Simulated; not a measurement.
# MoS2 (P6_3/mmc): one cell, many starting occupations (series 2)

Aim: start the open shells of MoS2 (P6_3/mmc) from different occupation matrices at one fixed cell, and see in which states the SCF ends. Cell and atoms stay fixed.

Method: DFT LDA+U (U_eff = 2 eV on Mo d), plane waves, PAW.

### Step 1. The structure to begin with

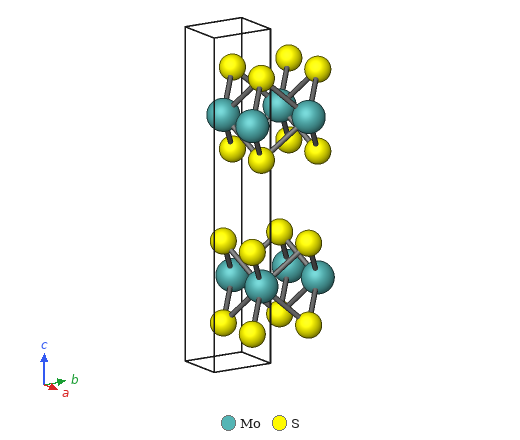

The starting structure, seen slightly off an axis (molybdenum teal, sulfur yellow). 2×2×1 cells are drawn.

As a file:

```xyz
6
Lattice="3.1610 0.0000 0.0000 -1.5805 2.7375 0.0000 0.0000 0.0000 12.2950" Properties=species:S:1:pos:R:3 pbc="T T T"
Mo    0.0000    1.8250    3.0737
Mo    1.5805    0.9125    9.2212
S     0.0000    1.8250    7.7151
S     1.5805    0.9125    1.5676
S     0.0000    1.8250   10.7274
S     1.5805    0.9125    4.5799
```

Magnetic order typed: opposed in the cell.

The runs: random orbitals: single harmonics, second filling; random orbitals: fully mixed, first filling; random orbitals: single harmonics, first filling; random orbitals: fully mixed, one electron more; random orbitals: drawn by pairs, first filling.

An earlier series on this cell reached its lowest free state from «natural orbitals of the symmetric run, filled by rank», perhaps among other starts (it ended without moments).

### Step 2. Random orbitals: single harmonics, second filling

Input file input.yaml:

```yaml
crystal:
  lattice:
    - [3.16100152, 0.0, 0.0]
    - [-1.58050076, 2.73750762, 0.0]
    - [0.0, 0.0, 12.2949997]
  atoms:
    - { symbol: Mo, position: [0.3333333333, 0.6666666667, 0.25], spin: 0.3 }
    - { symbol: Mo, position: [0.6666666667, 0.3333333333, 0.75], spin: -0.3 }
    - { symbol: S, position: [0.3333333333, 0.6666666667, 0.6275] }
    - { symbol: S, position: [0.6666666667, 0.3333333333, 0.1275] }
    - { symbol: S, position: [0.3333333333, 0.6666666667, 0.8725] }
    - { symbol: S, position: [0.6666666667, 0.3333333333, 0.3725] }
basis:
  ecutwfc: 420
  ecutrho_ratio: 4
kpoints:
  mp_grid: { grid: [7, 7, 2] }
hamiltonian:
  xc: lda
  hubbard:
    sites:
      - { site: 0, l: d, u_eff: 2.0, starting_ns: [{ spin: up, occupation_matrix: s0up }, { spin: down, occupation_matrix: s0down }] }
      - { site: 1, l: d, u_eff: 2.0, starting_ns: [{ spin: up, occupation_matrix: s1up }, { spin: down, occupation_matrix: s1down }] }
    occupation_matrices:
      s0up:
        matrix:
          - [0.97, 0.0, 0.0, 0.0, 0.0]
          - [0.0, 0.02, 0.0, 0.0, 0.0]
          - [0.0, 0.0, 0.02, 0.0, 0.0]
          - [0.0, 0.0, 0.0, 0.02, 0.0]
          - [0.0, 0.0, 0.0, 0.0, 0.02]
      s0down:
        matrix:
          - [0.02, 0.0, 0.0, 0.0, 0.0]
          - [0.0, 0.02, 0.0, 0.0, 0.0]
          - [0.0, 0.0, 0.02, 0.0, 0.0]
          - [0.0, 0.0, 0.0, 0.97, 0.0]
          - [0.0, 0.0, 0.0, 0.0, 0.02]
      s1up:
        matrix:
          - [0.02, 0.0, 0.0, 0.0, 0.0]
          - [0.0, 0.02, 0.0, 0.0, 0.0]
          - [0.0, 0.0, 0.02, 0.0, 0.0]
          - [0.0, 0.0, 0.0, 0.97, 0.0]
          - [0.0, 0.0, 0.0, 0.0, 0.02]
      s1down:
        matrix:
          - [0.97, 0.0, 0.0, 0.0, 0.0]
          - [0.0, 0.02, 0.0, 0.0, 0.0]
          - [0.0, 0.0, 0.02, 0.0, 0.0]
          - [0.0, 0.0, 0.0, 0.02, 0.0]
          - [0.0, 0.0, 0.0, 0.0, 0.02]
    ns_hold: until_converged
scf:
  occupations: { method: gaussian, width: 0.05 }
  lower_state_search: "off"
  max_iter: 150
output:
  forces: true
  stress: true
  eigenvalues: true
  populations: true
  hubbard: { sites: [{ site: 0, l: d }, { site: 1, l: d }] }
magnetization:
  spin_polarized: true
```

The typed matrices put 0.97 on the chosen orbitals and 0.02 on the others, and are held until the SCF converges, then released.

Launch:

```bash
dft run input.yaml --threads 4 --pin off --max-ram 6144MiB --backend cpu --events-out ev --progress --plain --runs-dir out
```

What it wrote (excerpt; [...] marks lines left out):

```text
Warning: crystal.symmetry: narrowed to the stabiliser of the occupation matrices — unitary ops 12 → 4, anti-unitary 12 → 4; lowered by the specified shells (site 0, l: d), (site 1, l: d); largest admitted image defect 4.4e-16, smallest excluded 7.1e-1 — at a splitting's scale: the group [...]
Warning: RAYON_NUM_THREADS=4 ignored (pool sized by the plan → 4); use --threads N
Mo: projections on atomic orbitals take those of the free atom [Ar 3d10] 4s2 4p6 4d5 5s1, of charge +0.00 (hamiltonian.pseudopotentials.projection_atoms); the dataset's partial waves leave at most 6.0e-6 of an orbital's norm unspanned inside its sphere
S: projections on atomic orbitals take those of the free atom [Ne] 3s2 3p4, of charge +0.00 (hamiltonian.pseudopotentials.projection_atoms); the dataset's partial waves leave at most 1.6e-7 of an orbital's norm unspanned inside its sphere
[...]
Pseudopotentials: kind: paw
Pseudopotential: Mo, paw, valence charge 14, recommended cutoff 420 eV (normal), Mo.paw
Pseudopotential: S, paw, valence charge 6, recommended cutoff 420 eV (normal), S.paw
Functional definition: SPW92
[...]
Crystal: 6 atoms, lattice volume = 106.392 Å³
Basis set: ecut = 420 eV, 2057 PW (Γ)
Bands: 33, of which v1, the nominal top of the filled ones, is band 26 counted from 1 (25 counted from 0)
Symmetry: 4 space group operations
k-points: 32 of 98 (time reversal used)
[...]
Starting moments: Σ|m| = 0.6 μB on 2 of 6 sites
[...]
SCF iter   1: F=—  HF=-13164.692707 eV  |F-HF|=—  |Δ(HF+E_count)|=         —  Δρ=5.07e-2 (↑5.07e-2 ↓5.07e-2)  dr2=1.61e1  dr2_m=1.36e-1  M=0.000 μB ∫|m|=0.619 μB  β_m=0.30  ethr=3.10e-3  ⟨swp⟩=7.2  Hψ=9784  notcnv=0
[...]
spin=Collinear: Resta preconditioning applied to the charge; magnetization (m = ρ↑ − ρ↓) channel mixes plain (no charge-response kernel on spin).
[...]
WARN: the starting moments were not kept: the SCF closed with an absolute magnetisation of 6.6e-6 μB, where they sum to 0.6 μB in size (2 sites). That is at most 0.1 of that sum. Measured as dr2_m measures the in/out step, that magnetisation stands 3.0e-12 eV from none, at or under the [...]
WARN: hamiltonian.hubbard: on 4 of 4 specified blocks the occupation matrix of this SCF's result fails the test of the specified filling. At site 0 ↑ (sites count from 0 in the list of atoms of the cell that this SCF solves) the least filled combination of the orbitals specified full has [...]
  atom   4  S      0.00000000     0.00000002    -0.73899064
  atom   5  S      0.00000000    -0.00000004     0.73898733
  atom   6  S      0.00000000     0.00000002     0.73899064
[...]
--- Stress (GPa, compression-positive) ---
       -1.307302       0.000000       0.000000
        0.000000      -1.307299       0.000000
        0.000000       0.000000       5.558388
  P = ⅓ Tr σ = 0.9813 GPa (9.813 kbar)
--- Band table (eV; the first three rows and the last of 64) ---
[...]
Occupation matrices written to <dir>
--- Löwdin populations: 6 sites ---
  site symbol       q [e]    m [muB]
     0     Mo     13.7372    -0.0000
     1     Mo     13.7372     0.0000
     2      S      6.0272    -0.0000
     3      S      6.0272     0.0000
     4      S      6.0272    -0.0000
     5      S      6.0272     0.0000
  spilling = 0.008019 (of n_electrons = 52.000000)
--- Occupation matrices: 2 shells (run DFT+U table (all-electron-ortho-atomic); ε = 4.93e-4) ---
  Mo0 d_4D: site group D3h (-6m2)
  Mo0 d_4D up     Tr n = 2.6187  λ = 0.477 0.477 0.535 0.535 0.595  [2× xz 0.50 E''(1.00) | 2× x2-y2 0.50 E'(1.00) | z2 1.00 A1'(1.00)]
  Mo0 d_4D dn     Tr n = 2.6187  λ = 0.477 0.477 0.535 0.535 0.595  [2× xz 0.50 E''(1.00) | 2× x2-y2 0.50 E'(1.00) | z2 1.00 A1'(1.00)]
  specified occupation → Mo0 d_4D up: matrix, ‖Δ‖_F = 1.0430, Tr Δ = -1.5687, displaced = 1.1590, d_λ = 1.0430; orbital distance = 0.0000
  specified occupation → Mo0 d_4D dn: matrix, ‖Δ‖_F = 1.0970, Tr Δ = -1.5687, displaced = 1.2198, d_λ = 1.0430; orbital distance = 1.4142
  Mo1 d_4D: site group D3h (-6m2)
  Mo1 d_4D up     Tr n = 2.6187  λ = 0.477 0.477 0.535 0.535 0.595  [2× xz 0.50 E''(1.00) | 2× x2-y2 0.50 E'(1.00) | z2 1.00 A1'(1.00)]
  Mo1 d_4D dn     Tr n = 2.6187  λ = 0.477 0.477 0.535 0.535 0.595  [2× xz 0.50 E''(1.00) | 2× x2-y2 0.50 E'(1.00) | z2 1.00 A1'(1.00)]
  specified occupation → Mo1 d_4D up: matrix, ‖Δ‖_F = 1.0970, Tr Δ = -1.5687, displaced = 1.2198, d_λ = 1.0430; orbital distance = 1.4142
  specified occupation → Mo1 d_4D dn: matrix, ‖Δ‖_F = 1.0430, Tr Δ = -1.5687, displaced = 1.1590, d_λ = 1.0430; orbital distance = 0.0000
  Tr n, λ and their labels are of the run-group-symmetrised matrices; stabiliser: 48 of 48 elements of G0×{1,Θ} (closed), max defect 2.4e-6 at τ = 1.0e-4
```

Wall time 15 s (4 threads of Intel Xeon Platinum 8488C (Sapphire Rapids), shared host); peak memory 0.59 GiB.

End state: a gap on the mesh of 0.92 eV, pressure 1.0 GPa, no moment over 0.05 μB in any sphere, largest force component 0.74 eV/Å, 4 symmetry operations imposed. The program reports that the typed filling wasn't kept.

How the shells are filled (orbitals counted by the eigenvalues of the occupation matrices):

```csv
shell,channel,electrons,over 0.8,0.2 to 0.8,under 0.2
Mo 4d (atom 1),up,2.62,0,5,0
Mo 4d (atom 1),down,2.62,0,5,0
```

### Step 3. Random orbitals: fully mixed, first filling

Input file input.yaml:

```yaml
crystal:
  lattice:
    - [3.16100152, 0.0, 0.0]
    - [-1.58050076, 2.73750762, 0.0]
    - [0.0, 0.0, 12.2949997]
  atoms:
    - { symbol: Mo, position: [0.3333333333, 0.6666666667, 0.25], spin: 2.0 }
    - { symbol: Mo, position: [0.6666666667, 0.3333333333, 0.75], spin: -2.0 }
    - { symbol: S, position: [0.3333333333, 0.6666666667, 0.6275] }
    - { symbol: S, position: [0.6666666667, 0.3333333333, 0.1275] }
    - { symbol: S, position: [0.3333333333, 0.6666666667, 0.8725] }
    - { symbol: S, position: [0.6666666667, 0.3333333333, 0.3725] }
basis:
  ecutwfc: 420
  ecutrho_ratio: 4
kpoints:
  mp_grid: { grid: [7, 7, 2] }
hamiltonian:
  xc: lda
  hubbard:
    sites:
      - { site: 0, l: d, u_eff: 2.0, starting_ns: [{ spin: up, occupation_matrix: s0up }, { spin: down, occupation_matrix: s0down }] }
      - { site: 1, l: d, u_eff: 2.0, starting_ns: [{ spin: up, occupation_matrix: s1up }, { spin: down, occupation_matrix: s1down }] }
    occupation_matrices:
      s0up:
        matrix:
          - [0.10026, -0.08321, -0.18192, -0.10396, 0.13777]
          - [-0.08321, 0.10663, 0.17571, 0.11665, -0.15292]
          - [-0.18192, 0.17571, 0.88705, -0.07752, 0.04408]
          - [-0.10396, 0.11665, -0.07752, 0.37033, -0.42386]
          - [0.13777, -0.15292, 0.04408, -0.42386, 0.53574]
      s0down:
        matrix:
          - [0.02, 0.0, 0.0, 0.0, 0.0]
          - [0.0, 0.02, 0.0, 0.0, 0.0]
          - [0.0, 0.0, 0.02, 0.0, 0.0]
          - [0.0, 0.0, 0.0, 0.02, 0.0]
          - [0.0, 0.0, 0.0, 0.0, 0.02]
      s1up:
        matrix:
          - [0.02, 0.0, 0.0, 0.0, 0.0]
          - [0.0, 0.02, 0.0, 0.0, 0.0]
          - [0.0, 0.0, 0.02, 0.0, 0.0]
          - [0.0, 0.0, 0.0, 0.02, 0.0]
          - [0.0, 0.0, 0.0, 0.0, 0.02]
      s1down:
        matrix:
          - [0.54906, -0.32474, 0.29274, 0.17143, 0.04645]
          - [-0.32474, 0.63514, 0.28662, -0.09551, -0.09618]
          - [0.29274, 0.28662, 0.70493, 0.10575, -0.05018]
          - [0.17143, -0.09551, 0.10575, 0.07577, 0.01347]
          - [0.04645, -0.09618, -0.05018, 0.01347, 0.03509]
    ns_hold: { iters: 12 }
scf:
  occupations: { method: gaussian, width: 0.05 }
  lower_state_search: "off"
  max_iter: 150
output:
  forces: true
  stress: true
  eigenvalues: true
  populations: true
  hubbard: { sites: [{ site: 0, l: d }, { site: 1, l: d }] }
magnetization:
  spin_polarized: true
```

The typed matrices are held for 12 cycles.

Launch:

```bash
dft run input.yaml --threads 4 --pin off --max-ram 6144MiB --backend cpu --events-out ev --progress --plain --runs-dir out
```

What it wrote (excerpt; [...] marks lines left out):

```text
Warning: crystal.symmetry: narrowed to the stabiliser of the occupation matrices — unitary ops 12 → 1, anti-unitary 12 → 0; lowered by the specified shells (site 0, l: d), (site 1, l: d); largest admitted image defect 4.4e-16, smallest excluded 4.3e-1 — at a splitting's scale: the group [...]
Warning: RAYON_NUM_THREADS=4 ignored (pool sized by the plan → 4); use --threads N
Mo: projections on atomic orbitals take those of the free atom [Ar 3d10] 4s2 4p6 4d5 5s1, of charge +0.00 (hamiltonian.pseudopotentials.projection_atoms); the dataset's partial waves leave at most 6.0e-6 of an orbital's norm unspanned inside its sphere
S: projections on atomic orbitals take those of the free atom [Ne] 3s2 3p4, of charge +0.00 (hamiltonian.pseudopotentials.projection_atoms); the dataset's partial waves leave at most 1.6e-7 of an orbital's norm unspanned inside its sphere
[...]
[... 4 set-up lines as earlier in the session ...]
[...]
Crystal: 6 atoms, lattice volume = 106.392 Å³
Basis set: ecut = 420 eV, 2057 PW (Γ)
Bands: 34, of which v1, the nominal top of the filled ones, is band 26 counted from 1 (25 counted from 0)
[...]
WARN: the starting moments were not kept: the SCF closed with an absolute magnetisation of 1.2e-5 μB, where they sum to 4 μB in size (2 sites). That is at most 0.1 of that sum. Measured as dr2_m measures the in/out step, that magnetisation stands 1.2e-11 eV from none, at or under the [...]
WARN: hamiltonian.hubbard: on 4 of 4 specified blocks the occupation matrix of this SCF's result fails the test of the specified filling. At site 0 ↑ (sites count from 0 in the list of atoms of the cell that this SCF solves) the least filled combination of the orbitals specified full has [...]
     2      S      6.0272    -0.0000
     3      S      6.0272     0.0000
     4      S      6.0272    -0.0000
     5      S      6.0272     0.0000
  spilling = 0.008019 (of n_electrons = 52.000000)
--- Occupation matrices: 2 shells (run DFT+U table (all-electron-ortho-atomic); ε = 1.41e-3) ---
  Mo0 d_4D: site group D3h (-6m2)
  Mo0 d_4D up     Tr n = 2.6187  λ = 0.477 0.477 0.535 0.535 0.595  [2× xz 0.50 E''(1.00) | 2× x2-y2 0.50 E'(1.00) | z2 1.00 A1'(1.00)]
  Mo0 d_4D dn     Tr n = 2.6187  λ = 0.477 0.477 0.535 0.535 0.595  [2× xz 0.50 E''(1.00) | 2× x2-y2 0.50 E'(1.00) | z2 1.00 A1'(1.00)]
  specified occupation → Mo0 d_4D up: matrix, ‖Δ‖_F = 1.1081, Tr Δ = -0.6187, displaced = 1.2336, d_λ = 1.0063; orbital distance = 1.5554
  specified occupation → Mo0 d_4D dn: matrix, ‖Δ‖_F = 1.1307, Tr Δ = -2.5187, displaced = 1.2594, d_λ = 1.1307; orbital distance = 0.0000
  Mo1 d_4D: site group D3h (-6m2)
  Mo1 d_4D up     Tr n = 2.6187  λ = 0.477 0.477 0.535 0.535 0.595  [2× xz 0.50 E''(1.00) | 2× x2-y2 0.50 E'(1.00) | z2 1.00 A1'(1.00)]
  Mo1 d_4D dn     Tr n = 2.6187  λ = 0.477 0.477 0.535 0.535 0.595  [2× xz 0.50 E''(1.00) | 2× x2-y2 0.50 E'(1.00) | z2 1.00 A1'(1.00)]
  specified occupation → Mo1 d_4D up: matrix, ‖Δ‖_F = 1.1307, Tr Δ = -2.5187, displaced = 1.2594, d_λ = 1.1307; orbital distance = 0.0000
  specified occupation → Mo1 d_4D dn: matrix, ‖Δ‖_F = 1.1014, Tr Δ = -0.6187, displaced = 1.2284, d_λ = 1.0063; orbital distance = 1.5204
  Tr n, λ and their labels are of the run-group-symmetrised matrices; stabiliser: 48 of 48 elements of G0×{1,Θ} (closed), max defect 3.0e-6 at τ = 3.0e-4
```

Wall time 27 s (4 threads of Intel Xeon Platinum 8488C (Sapphire Rapids), shared host); peak memory 0.69 GiB.

It ends with a gap on the mesh of 0.92 eV, pressure 1.0 GPa, no moment over 0.05 μB in any sphere, largest force component 0.74 eV/Å, 1 symmetry operation imposed. The program reports that the typed filling wasn't kept.

How the shells are filled (orbitals counted by the eigenvalues of the occupation matrices):

```csv
shell,channel,electrons,over 0.8,0.2 to 0.8,under 0.2
Mo 4d (atom 1),up,2.62,0,5,0
Mo 4d (atom 1),down,2.62,0,5,0
```

### Step 4. Random orbitals: single harmonics, first filling

input.yaml, as its differences from that of step 3:

```diff
@@ -26,7 +26,7 @@
         matrix:
-          - [0.10026, -0.08321, -0.18192, -0.10396, 0.13777]
-          - [-0.08321, 0.10663, 0.17571, 0.11665, -0.15292]
-          - [-0.18192, 0.17571, 0.88705, -0.07752, 0.04408]
-          - [-0.10396, 0.11665, -0.07752, 0.37033, -0.42386]
-          - [0.13777, -0.15292, 0.04408, -0.42386, 0.53574]
+          - [0.02, 0.0, 0.0, 0.0, 0.0]
+          - [0.0, 0.02, 0.0, 0.0, 0.0]
+          - [0.0, 0.0, 0.97, 0.0, 0.0]
+          - [0.0, 0.0, 0.0, 0.97, 0.0]
+          - [0.0, 0.0, 0.0, 0.0, 0.02]
       s0down:
@@ -47,8 +47,8 @@
         matrix:
-          - [0.54906, -0.32474, 0.29274, 0.17143, 0.04645]
-          - [-0.32474, 0.63514, 0.28662, -0.09551, -0.09618]
-          - [0.29274, 0.28662, 0.70493, 0.10575, -0.05018]
-          - [0.17143, -0.09551, 0.10575, 0.07577, 0.01347]
-          - [0.04645, -0.09618, -0.05018, 0.01347, 0.03509]
-    ns_hold: { iters: 12 }
+          - [0.02, 0.0, 0.0, 0.0, 0.0]
+          - [0.0, 0.02, 0.0, 0.0, 0.0]
+          - [0.0, 0.0, 0.97, 0.0, 0.0]
+          - [0.0, 0.0, 0.0, 0.97, 0.0]
+          - [0.0, 0.0, 0.0, 0.0, 0.02]
+    ns_hold: { iters: 5 }
 scf:
```

The typed matrices put 0.97 on the chosen orbitals and 0.02 on the others, and are held for 5 cycles.

Launch:

```bash
dft run input.yaml --threads 4 --pin off --max-ram 6144MiB --backend cpu --events-out ev --progress --plain --runs-dir out
```

What it wrote (excerpt; [...] marks lines left out):

```text
Warning: crystal.symmetry: narrowed to the stabiliser of the occupation matrices — unitary ops 12 → 4, anti-unitary 12 → 4; lowered by the specified shells (site 0, l: d), (site 1, l: d); largest admitted image defect 4.4e-16, smallest excluded 7.1e-1 — at a splitting's scale: the group [...]
Warning: RAYON_NUM_THREADS=4 ignored (pool sized by the plan → 4); use --threads N
Mo: projections on atomic orbitals take those of the free atom [Ar 3d10] 4s2 4p6 4d5 5s1, of charge +0.00 (hamiltonian.pseudopotentials.projection_atoms); the dataset's partial waves leave at most 6.0e-6 of an orbital's norm unspanned inside its sphere
S: projections on atomic orbitals take those of the free atom [Ne] 3s2 3p4, of charge +0.00 (hamiltonian.pseudopotentials.projection_atoms); the dataset's partial waves leave at most 1.6e-7 of an orbital's norm unspanned inside its sphere
[...]
[... 4 set-up lines as earlier in the session ...]
[...]
Crystal: 6 atoms, lattice volume = 106.392 Å³
Basis set: ecut = 420 eV, 2057 PW (Γ)
Bands: 34, of which v1, the nominal top of the filled ones, is band 26 counted from 1 (25 counted from 0)
[...]
WARN: the starting moments were not kept: the SCF closed with an absolute magnetisation of 6.2e-6 μB, where they sum to 4 μB in size (2 sites). That is at most 0.1 of that sum. Measured as dr2_m measures the in/out step, that magnetisation stands 3.3e-12 eV from none, at or under the [...]
WARN: hamiltonian.hubbard: on 4 of 4 specified blocks the occupation matrix of this SCF's result fails the test of the specified filling. At site 0 ↑ (sites count from 0 in the list of atoms of the cell that this SCF solves) the least filled combination of the orbitals specified full has [...]
     2      S      6.0272    -0.0000
     3      S      6.0272     0.0000
     4      S      6.0272    -0.0000
     5      S      6.0272     0.0000
  spilling = 0.008019 (of n_electrons = 52.000000)
--- Occupation matrices: 2 shells (run DFT+U table (all-electron-ortho-atomic); ε = 1.28e-3) ---
  Mo0 d_4D: site group D3h (-6m2)
  Mo0 d_4D up     Tr n = 2.6187  λ = 0.477 0.477 0.535 0.535 0.595  [2× xz 0.50 E''(1.00) | 2× x2-y2 0.50 E'(1.00) | z2 1.00 A1'(1.00)]
  Mo0 d_4D dn     Tr n = 2.6187  λ = 0.477 0.477 0.535 0.535 0.595  [2× xz 0.50 E''(1.00) | 2× x2-y2 0.50 E'(1.00) | z2 1.00 A1'(1.00)]
  specified occupation → Mo0 d_4D up: matrix, ‖Δ‖_F = 1.1123, Tr Δ = -0.6187, displaced = 1.2377, d_λ = 1.0063; orbital distance = 1.5811
  specified occupation → Mo0 d_4D dn: matrix, ‖Δ‖_F = 1.1307, Tr Δ = -2.5187, displaced = 1.2594, d_λ = 1.1307; orbital distance = 0.0000
  Mo1 d_4D: site group D3h (-6m2)
  Mo1 d_4D up     Tr n = 2.6187  λ = 0.477 0.477 0.535 0.535 0.595  [2× xz 0.50 E''(1.00) | 2× x2-y2 0.50 E'(1.00) | z2 1.00 A1'(1.00)]
  Mo1 d_4D dn     Tr n = 2.6187  λ = 0.477 0.477 0.535 0.535 0.595  [2× xz 0.50 E''(1.00) | 2× x2-y2 0.50 E'(1.00) | z2 1.00 A1'(1.00)]
  specified occupation → Mo1 d_4D up: matrix, ‖Δ‖_F = 1.1307, Tr Δ = -2.5187, displaced = 1.2594, d_λ = 1.1307; orbital distance = 0.0000
  specified occupation → Mo1 d_4D dn: matrix, ‖Δ‖_F = 1.1123, Tr Δ = -0.6187, displaced = 1.2377, d_λ = 1.0063; orbital distance = 1.5811
  Tr n, λ and their labels are of the run-group-symmetrised matrices; stabiliser: 48 of 48 elements of G0×{1,Θ} (closed), max defect 7.3e-6 at τ = 2.7e-4
```

It took 9.2 s on 4 threads of Intel Xeon Platinum 8488C (Sapphire Rapids), shared host; peak memory 0.58 GiB.

End state: a gap on the mesh of 0.92 eV, pressure 1.0 GPa, no moment over 0.05 μB in any sphere, largest force component 0.74 eV/Å, 4 symmetry operations imposed. The program reports that the typed filling wasn't kept.

How the shells are filled (orbitals counted by the eigenvalues of the occupation matrices):

```csv
shell,channel,electrons,over 0.8,0.2 to 0.8,under 0.2
Mo 4d (atom 1),up,2.62,0,5,0
Mo 4d (atom 1),down,2.62,0,5,0
```

(Continued in part 2 of 2.)
